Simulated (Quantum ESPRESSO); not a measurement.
# CaF2 (Fm-3m): thermal conductivity from displaced supercells, part 5 of 6

Aim: the lattice thermal conductivity of CaF2, from forces on displaced supercells.

Experimental results on record:
- thermal conductivity 9.76 W/m/K near room temperature (given in “Predicting the lattice thermal conductivity of solids by solving the Boltzmann transport equation: AFLOW - AAPL an automated, accurate and efficient framework”, 2017, arXiv:1611.05481)

Quantum ESPRESSO 7.5; DFT LDA, scalar-relativistic, plane waves, GBRV ultrasoft pseudopotentials.

So far. Step 4 (Ground state at this cell): On a basis chosen for the relaxed cell the pressure is -0.009 GPa, small enough for phonons. Step 5 (Born charges and dielectric tensor): The Born charges sum to zero within 0.0011 e; the rest is removed before use. Acoustic frequencies in this log differ from zero by the error of the sum rule, which ph.x does not impose.

### Step 6. A displaced supercell, displacement 0.02 Å, order of constants 2

System of this step: CaF2. The cell holds 81 atoms: 27 Ca and 54 F. Cell: a = 11.298 Å, b = 11.298 Å, c = 11.298 Å, α = 60.0°, β = 60.0°, γ = 60.0°. It derives from CaF2, repeated 3×3×3.

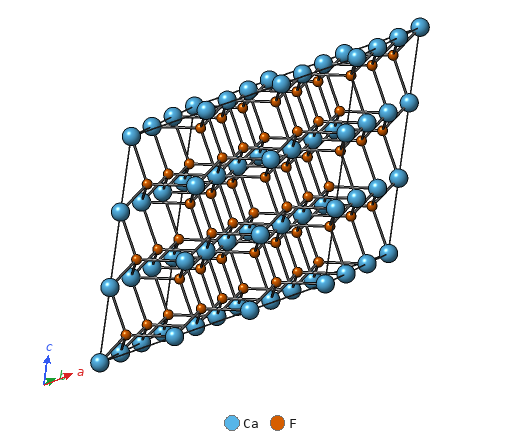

The cell of this step (calcium blue, fluorine orange). Some periodic images of atoms are drawn too.

disp-00001.in reads:

```
&CONTROL
  calculation = 'scf'
  prefix      = 'x'
  outdir      = './tmp'
  pseudo_dir  = './pseudo'
  tprnfor     = .true.
  disk_io     = 'none'
/
&SYSTEM
  ibrav       = 0
  nat         = 81
  ntyp        = 2
  ecutwfc     = 45.0
  ecutrho     = 270.0
  occupations = 'fixed'
  nbnd        = 326
/
&ELECTRONS
  conv_thr         = 1.0d-11
  mixing_beta      = 0.7
  electron_maxstep = 100
/
ATOMIC_SPECIES
 Ca     40.0780  Ca.upf
 F      18.9984  F.upf
CELL_PARAMETERS angstrom
     0.000000000    7.989091044    7.989091044
     7.989091044    0.000000000    7.989091044
     7.989091044    7.989091044    0.000000000
ATOMIC_POSITIONS crystal
 Ca     0.001770181   0.000000000   0.000000000
 Ca     0.333333333   0.000000000   0.000000000
 Ca     0.666666667   0.000000000   0.000000000
 Ca     0.000000000   0.333333333   0.000000000
 Ca     0.333333333   0.333333333   0.000000000
 Ca     0.666666667   0.333333333   0.000000000
 Ca     0.000000000   0.666666667   0.000000000
 Ca     0.333333333   0.666666667   0.000000000
 Ca     0.666666667   0.666666667   0.000000000
 Ca     0.000000000   0.000000000   0.333333333
 Ca     0.333333333   0.000000000   0.333333333
 Ca     0.666666667   0.000000000   0.333333333
 Ca     0.000000000   0.333333333   0.333333333
 Ca     0.333333333   0.333333333   0.333333333
 Ca     0.666666667   0.333333333   0.333333333
 Ca     0.000000000   0.666666667   0.333333333
 Ca     0.333333333   0.666666667   0.333333333
 Ca     0.666666667   0.666666667   0.333333333
 Ca     0.000000000   0.000000000   0.666666667
 Ca     0.333333333   0.000000000   0.666666667
 Ca     0.666666667   0.000000000   0.666666667
 Ca     0.000000000   0.333333333   0.666666667
 Ca     0.333333333   0.333333333   0.666666667
 Ca     0.666666667   0.333333333   0.666666667
 Ca     0.000000000   0.666666667   0.666666667
 Ca     0.333333333   0.666666667   0.666666667
 Ca     0.666666667   0.666666667   0.666666667
 F      0.083333333   0.083333333   0.083333333
 F      0.416666667   0.083333333   0.083333333
 F      0.750000000   0.083333333   0.083333333
 F      0.083333333   0.416666667   0.083333333
 F      0.416666667   0.416666667   0.083333333
 F      0.750000000   0.416666667   0.083333333
 F      0.083333333   0.750000000   0.083333333
 F      0.416666667   0.750000000   0.083333333
 F      0.750000000   0.750000000   0.083333333
 F      0.083333333   0.083333333   0.416666667
 F      0.416666667   0.083333333   0.416666667
 F      0.750000000   0.083333333   0.416666667
 F      0.083333333   0.416666667   0.416666667
 F      0.416666667   0.416666667   0.416666667
 F      0.750000000   0.416666667   0.416666667
 F      0.083333333   0.750000000   0.416666667
 F      0.416666667   0.750000000   0.416666667
 F      0.750000000   0.750000000   0.416666667
 F      0.083333333   0.083333333   0.750000000
 F      0.416666667   0.083333333   0.750000000
 F      0.750000000   0.083333333   0.750000000
 F      0.083333333   0.416666667   0.750000000
 F      0.416666667   0.416666667   0.750000000
 F      0.750000000   0.416666667   0.750000000
 F      0.083333333   0.750000000   0.750000000
 F      0.416666667   0.750000000   0.750000000
 F      0.750000000   0.750000000   0.750000000
 F      0.250000000   0.250000000   0.250000000
 F      0.583333333   0.250000000   0.250000000
 F      0.916666667   0.250000000   0.250000000
 F      0.250000000   0.583333333   0.250000000
 F      0.583333333   0.583333333   0.250000000
 F      0.916666667   0.583333333   0.250000000
 F      0.250000000   0.916666667   0.250000000
 F      0.583333333   0.916666667   0.250000000
 F      0.916666667   0.916666667   0.250000000
 F      0.250000000   0.250000000   0.583333333
 F      0.583333333   0.250000000   0.583333333
 F      0.916666667   0.250000000   0.583333333
 F      0.250000000   0.583333333   0.583333333
 F      0.583333333   0.583333333   0.583333333
 F      0.916666667   0.583333333   0.583333333
 F      0.250000000   0.916666667   0.583333333
 F      0.583333333   0.916666667   0.583333333
 F      0.916666667   0.916666667   0.583333333
 F      0.250000000   0.250000000   0.916666667
 F      0.583333333   0.250000000   0.916666667
 F      0.916666667   0.250000000   0.916666667
 F      0.250000000   0.583333333   0.916666667
 F      0.583333333   0.583333333   0.916666667
 F      0.916666667   0.583333333   0.916666667
 F      0.250000000   0.916666667   0.916666667
 F      0.583333333   0.916666667   0.916666667
 F      0.916666667   0.916666667   0.916666667
K_POINTS automatic
 2 2 2 0 0 0
```

Started as:

```console
$ OMP_NUM_THREADS=1 mpirun -n 4 pw.x -nk 4 -in disp-00001.in > disp-00001.out
```

The log of the run:

```text
[banner, memory and clock lines left out]
Program PWSCF v.7.5

     Message from routine setup:
     using ibrav=0 with symmetry is DISCOURAGED, use correct ibrav instead

     G-vector sticks info

     bravais-lattice index     =            0
     lattice parameter (alat)  =      21.3507  a.u.
     unit-cell volume          =    6882.0640 (a.u.)^3
     number of atoms/cell      =           81
     number of atomic types    =            2
     number of electrons       =       648.00
     number of Kohn-Sham states=          326
     kinetic-energy cutoff     =      45.0000  Ry
     charge density cutoff     =     270.0000  Ry
     scf convergence threshold =      1.0E-11
     mixing beta               =       0.7000
     number of iterations used =            8  plain     mixing
     Exchange-correlation=  SLA  PZ   NOGX NOGC
                           (   1   1   0   0   0   0   0)

     celldm(1)=  21.350657  celldm(2)=   0.000000  celldm(3)=   0.000000
     celldm(4)=   0.000000  celldm(5)=   0.000000  celldm(6)=   0.000000

     crystal axes: (cart. coord. in units of alat)
               a(1) = (   0.000000   0.707107   0.707107 )
               a(2) = (   0.707107   0.000000   0.707107 )
               a(3) = (   0.707107   0.707107   0.000000 )

     reciprocal axes: (cart. coord. in units 2 pi/alat)
               b(1) = ( -0.707107  0.707107  0.707107 )
               b(2) = (  0.707107 -0.707107  0.707107 )
               b(3) = (  0.707107  0.707107 -0.707107 )

     PseudoPot. # 1 for Ca read from file:
     ./pseudo/Ca.upf
     Pseudo is Ultrasoft + core correction, Zval = 10.0
     Using radial grid of  845 points,  6 beta functions with:
                l(1) =   0
                l(2) =   0
                l(3) =   1
                l(4) =   1
                l(5) =   2
                l(6) =   2
     Q(r) pseudized with  8 coefficients,  rinner =    1.500   1.500   1.500
                                                       1.500   1.500

     PseudoPot. # 2 for F  read from file:
     ./pseudo/F.upf
     Pseudo is Ultrasoft, Zval =  7.0
     Using radial grid of  799 points,  4 beta functions with:
                l(1) =   0
                l(2) =   0
                l(3) =   1
                l(4) =   1
     Q(r) pseudized with  8 coefficients,  rinner =    0.950   0.950   0.950

     atomic species   valence    mass     pseudopotential
     Ca               10.00    40.07800     Ca( 1.00)
     F                 7.00    18.99840     F ( 1.00)

      4 Sym. Ops. (no inversion) found

   Cartesian axes

     site n.     atom                  positions (alat units)
         1        Ca     tau(   1) = (   0.0000000   0.0012517   0.0012517  )
         2        Ca     tau(   2) = (   0.0000000   0.2357023   0.2357023  )
         3        Ca     tau(   3) = (   0.0000000   0.4714045   0.4714045  )
         4        Ca     tau(   4) = (   0.2357023   0.0000000   0.2357023  )
         5        Ca     tau(   5) = (   0.2357023   0.2357023   0.4714045  )
         6        Ca     tau(   6) = (   0.2357023   0.4714045   0.7071068  )
         7        Ca     tau(   7) = (   0.4714045   0.0000000   0.4714045  )
         8        Ca     tau(   8) = (   0.4714045   0.2357023   0.7071068  )
         9        Ca     tau(   9) = (   0.4714045   0.4714045   0.9428090  )
        10        Ca     tau(  10) = (   0.2357023   0.2357023   0.0000000  )
        11        Ca     tau(  11) = (   0.2357023   0.4714045   0.2357023  )
        12        Ca     tau(  12) = (   0.2357023   0.7071068   0.4714045  )
        13        Ca     tau(  13) = (   0.4714045   0.2357023   0.2357023  )
        14        Ca     tau(  14) = (   0.4714045   0.4714045   0.4714045  )
        15        Ca     tau(  15) = (   0.4714045   0.7071068   0.7071068  )
        16        Ca     tau(  16) = (   0.7071068   0.2357023   0.4714045  )
[...]
20        Ca     tau(  20) = (   0.4714045   0.7071068   0.2357023  )
        21        Ca     tau(  21) = (   0.4714045   0.9428090   0.4714045  )
        22        Ca     tau(  22) = (   0.7071068   0.4714045   0.2357023  )
        23        Ca     tau(  23) = (   0.7071068   0.7071068   0.4714045  )
        24        Ca     tau(  24) = (   0.7071068   0.9428090   0.7071068  )
        25        Ca     tau(  25) = (   0.9428090   0.4714045   0.4714045  )
        26        Ca     tau(  26) = (   0.9428090   0.7071068   0.7071068  )
        27        Ca     tau(  27) = (   0.9428090   0.9428090   0.9428090  )
        28        F      tau(  28) = (   0.1178511   0.1178511   0.1178511  )
        29        F      tau(  29) = (   0.1178511   0.3535534   0.3535534  )
        30        F      tau(  30) = (   0.1178511   0.5892557   0.5892557  )
        31        F      tau(  31) = (   0.3535534   0.1178511   0.3535534  )
        32        F      tau(  32) = (   0.3535534   0.3535534   0.5892557  )
        33        F      tau(  33) = (   0.3535534   0.5892557   0.8249579  )
        34        F      tau(  34) = (   0.5892557   0.1178511   0.5892557  )
        35        F      tau(  35) = (   0.5892557   0.3535534   0.8249579  )
        36        F      tau(  36) = (   0.5892557   0.5892557   1.0606602  )
        37        F      tau(  37) = (   0.3535534   0.3535534   0.1178511  )
        38        F      tau(  38) = (   0.3535534   0.5892557   0.3535534  )
        39        F      tau(  39) = (   0.3535534   0.8249579   0.5892557  )
        40        F      tau(  40) = (   0.5892557   0.3535534   0.3535534  )
        41        F      tau(  41) = (   0.5892557   0.5892557   0.5892557  )
        42        F      tau(  42) = (   0.5892557   0.8249579   0.8249579  )
        43        F      tau(  43) = (   0.8249579   0.3535534   0.5892557  )
[...]
74        F      tau(  74) = (   0.8249579   1.0606602   0.5892557  )
        75        F      tau(  75) = (   0.8249579   1.2963624   0.8249579  )
        76        F      tau(  76) = (   1.0606602   0.8249579   0.5892557  )
        77        F      tau(  77) = (   1.0606602   1.0606602   0.8249579  )
        78        F      tau(  78) = (   1.0606602   1.2963624   1.0606602  )
        79        F      tau(  79) = (   1.2963624   0.8249579   0.8249579  )
        80        F      tau(  80) = (   1.2963624   1.0606602   1.0606602  )
        81        F      tau(  81) = (   1.2963624   1.2963624   1.2963624  )

     number of k points=     5
                       cart. coord. in units 2pi/alat
        k(    1) = (   0.0000000   0.0000000   0.0000000), wk =   0.2500000
        k(    2) = (  -0.3535534  -0.3535534   0.3535534), wk =   0.5000000
[...]
Davidson diagonalization with overlap
     ethr =  1.25E-03,  avg # of iterations =  2.0

     total energy              =   -4660.00720893 Ry
     estimated scf accuracy    <       0.04181020 Ry

     iteration #  4     ecut=    45.00 Ry     beta= 0.70
     Davidson diagonalization with overlap
     ethr =  6.45E-06,  avg # of iterations =  5.0

     total energy              =   -4660.04367947 Ry
     estimated scf accuracy    <       0.07243086 Ry

     iteration #  5     ecut=    45.00 Ry     beta= 0.70
     Davidson diagonalization with overlap
     ethr =  6.45E-06,  avg # of iterations =  2.0

     total energy              =   -4660.04607408 Ry
     estimated scf accuracy    <       0.00996094 Ry

     iteration #  6     ecut=    45.00 Ry     beta= 0.70
     Davidson diagonalization with overlap
     ethr =  1.54E-06,  avg # of iterations =  2.0

     total energy              =   -4660.04775073 Ry
     estimated scf accuracy    <       0.00035960 Ry

     iteration #  7     ecut=    45.00 Ry     beta= 0.70
     Davidson diagonalization with overlap
     ethr =  5.55E-08,  avg # of iterations =  4.0

     total energy              =   -4660.04790742 Ry
     estimated scf accuracy    <       0.00000381 Ry

     iteration #  8     ecut=    45.00 Ry     beta= 0.70
     Davidson diagonalization with overlap
     ethr =  5.87E-10,  avg # of iterations =  4.6

     total energy              =   -4660.04790866 Ry
     estimated scf accuracy    <       0.00002797 Ry

     iteration #  9     ecut=    45.00 Ry     beta= 0.70
     Davidson diagonalization with overlap
     ethr =  5.87E-10,  avg # of iterations =  3.0

     total energy              =   -4660.04790937 Ry
     estimated scf accuracy    <       0.00000429 Ry

     iteration # 10     ecut=    45.00 Ry     beta= 0.70
     Davidson diagonalization with overlap
     ethr =  5.87E-10,  avg # of iterations =  2.0

     total energy              =   -4660.04790946 Ry
     estimated scf accuracy    <       0.00000063 Ry

     iteration # 11     ecut=    45.00 Ry     beta= 0.70
     Davidson diagonalization with overlap
     ethr =  9.66E-11,  avg # of iterations =  3.0

     total energy              =   -4660.04790965 Ry
     estimated scf accuracy    <          5.1E-09 Ry

     iteration # 12     ecut=    45.00 Ry     beta= 0.70
     Davidson diagonalization with overlap
     ethr =  7.88E-13,  avg # of iterations =  4.6

     total energy              =   -4660.04790965 Ry
     estimated scf accuracy    <          8.0E-09 Ry

     iteration # 13     ecut=    45.00 Ry     beta= 0.70
     Davidson diagonalization with overlap
     ethr =  7.88E-13,  avg # of iterations =  2.0

     total energy              =   -4660.04790966 Ry
     estimated scf accuracy    <          4.7E-10 Ry

     iteration # 14     ecut=    45.00 Ry     beta= 0.70
     Davidson diagonalization with overlap
     ethr =  1.00E-13,  avg # of iterations =  3.0

     End of self-consistent calculation

          k = 0.0000 0.0000 0.0000 ( 35053 PWs)   bands (ev):

   -31.4648 -31.4293 -31.4274 -31.4237 -31.4236 -31.4227 -31.4222 -31.4194
   -31.4189 -31.4119 -31.4112 -31.4083 -31.4078 -31.4074 -31.4064 -31.3989
   -31.3983 -31.3980 -31.3955 -31.3952 -31.3942 -31.3939 -31.3922 -31.3918
   -31.3894 -31.3891 -31.3840 -16.3944 -16.3871 -16.3867 -16.3859 -16.3847
   -16.3799 -16.2378 -16.2309 -16.2264 -16.2263 -16.2263 -16.2262 -16.2231
   -16.2168 -16.1105 -16.1086 -16.1003 -16.1000 -16.0995 -16.0984 -16.0984
   -16.0974 -16.0968 -16.0964 -16.0895 -16.0883 -16.0356 -15.9785 -15.9773
   -15.9707 -15.9700 -15.9698 -15.9687 -15.9687 -15.9676 -15.9673 -15.9668
   -15.9580 -15.9556 -15.4700 -15.4622 -15.4585 -15.4584 -15.4584 -15.4583
   -15.4543 -15.4492 -15.3997 -15.3947 -15.3935 -15.3929 -15.3924 -15.3843
   -15.0971 -12.7679 -12.7677 -12.7674 -12.7668 -12.7657 -12.7647 -12.7646
   -12.7645 -12.7636 -12.7634 -12.7627 -12.7623 -12.7550 -12.7545 -12.7531
   -12.7529 -12.7522 -12.7522 -12.7516 -12.7515 -12.7509 -12.7503 -12.7498
   -12.7484 -12.6972 -12.6967 -12.6966 -12.6961 -12.6941 -12.6941 -12.6931
   -12.6930 -12.6930 -12.6928 -12.6921 -12.6920 -12.6898 -12.6893 -12.6891
   -12.6888 -12.6459 -12.6457 -12.6455 -12.3876 -12.3875 -12.3866 -12.3848
[...]
3.5288   3.5312   3.5316   3.5361  11.0604  12.1239

          k =-0.3536-0.3536 0.3536 ( 35102 PWs)   bands (ev):

[...]
3.4728   3.4747   3.4770   3.4777  11.7640  11.7641

          k =-0.7071 0.0000 0.0000 ( 35060 PWs)   bands (ev):

[...]
3.6312   3.6366   3.6368   3.7053  11.7757  12.0241

          k =-0.3536-0.3536-0.3536 ( 35102 PWs)   bands (ev):

[...]
3.4728   3.4737   3.4741   3.4777  11.7608  11.7673

          k = 0.0000-0.7071 0.0000 ( 35060 PWs)   bands (ev):

[...]
2.8692   2.8949   2.8994   2.9011   2.9021   2.9032   2.9040   2.9051
     2.9062   2.9075   2.9086   2.9104   2.9120   2.9136   2.9142   2.9160
     2.9176   2.9327   2.9331   2.9368   2.9371   2.9391   2.9393   2.9433
     2.9435   3.0081   3.0102   3.0132   3.0145   3.0155   3.0173   3.0204
     3.0226   3.0975   3.0987   3.1013   3.1021   3.1039   3.1051   3.1073
     3.1087   3.2846   3.2847   3.3458   3.3493   3.3495   3.3533   3.4243
     3.4283   3.4309   3.4332   3.4336   3.4357   3.4386   3.4391   3.4450
     3.4465   3.4524   3.4550   3.4637   3.4660   3.4708   3.4735   3.6311
     3.6337   3.6341   3.6369   3.7051  11.7757  12.0301

     highest occupied, lowest unoccupied level (ev):     3.7053   11.0604

!    total energy              =   -4660.04790966 Ry
     estimated scf accuracy    <          2.9E-13 Ry

     The total energy is the sum of the following terms:
     one-electron contribution =   -1716.83659091 Ry
     hartree contribution      =    1199.40026679 Ry
     xc contribution           =    -818.48203167 Ry
     ewald contribution        =   -3324.12955386 Ry

     convergence has been achieved in  14 iterations

     Forces acting on atoms (cartesian axes, Ry/au):

     atom    1 type  1   force =    -0.00000000   -0.00518503   -0.00518503
     atom    2 type  1   force =    -0.00000000    0.00093215    0.00093215
     atom    3 type  1   force =     0.00000000    0.00091735    0.00091735
     atom    4 type  1   force =     0.00055932   -0.00043888    0.00036545
     atom    5 type  1   force =     0.00000139    0.00015438    0.00015520
     atom    6 type  1   force =    -0.00055710    0.00036714   -0.00043122
     atom    7 type  1   force =     0.00055710   -0.00043122    0.00036714
     atom    8 type  1   force =    -0.00055932    0.00036545   -0.00043888
     atom    9 type  1   force =    -0.00000139    0.00015520    0.00015438
     atom   10 type  1   force =     0.00055932    0.00036545   -0.00043888
     atom   11 type  1   force =     0.00000139    0.00015520    0.00015438
     atom   12 type  1   force =    -0.00055710   -0.00043122    0.00036714
     atom   13 type  1   force =     0.00012725    0.00002845    0.00002845
     atom   14 type  1   force =    -0.00012600    0.00002784    0.00002784
     atom   15 type  1   force =    -0.00000042   -0.00005717   -0.00005717
     atom   16 type  1   force =    -0.00000000   -0.00019499   -0.00018865
[...]
atom   74 type  2   force =     0.00009019   -0.00026994   -0.00001738
     atom   75 type  2   force =    -0.00000216    0.00044431    0.00043695
     atom   76 type  2   force =    -0.00000106    0.00007425    0.00007402
     atom   77 type  2   force =     0.00011788   -0.00009200    0.00001956
     atom   78 type  2   force =    -0.00011728    0.00001949   -0.00009212
     atom   79 type  2   force =    -0.00032715    0.00076695    0.00076695
     atom   80 type  2   force =     0.00000100   -0.00020965   -0.00020965
     atom   81 type  2   force =     0.00022819    0.00066858    0.00066858

     Total force =     0.008385     Total SCF correction =     0.000001
     Message from routine punch:
     Nothing written, as per user request (disk_io='none')
```

The job ended after 37 min (4 MPI ranks of Arm Neoverse V2, shared host; 2.4 h of CPU time).

Numbers from this step:

```yaml
gap_on_the_k_mesh: 7.355 eV
```

(Part 5 of 6 ends here.)

[Logs are printed without paths, hosts, clocks, repeated set-up lines and the standing remarks that a program may print on its own settings, such as how far it seeks lower states.]

[Hosts, paths, dates, database ids (printed as entryN), source tags and the programs' standing remarks are cut or masked in the printed files.]

[A step with changed settings may run another functional than the one named; its input shows which.]

[Of the runs on displaced cells, only some may be shown.]
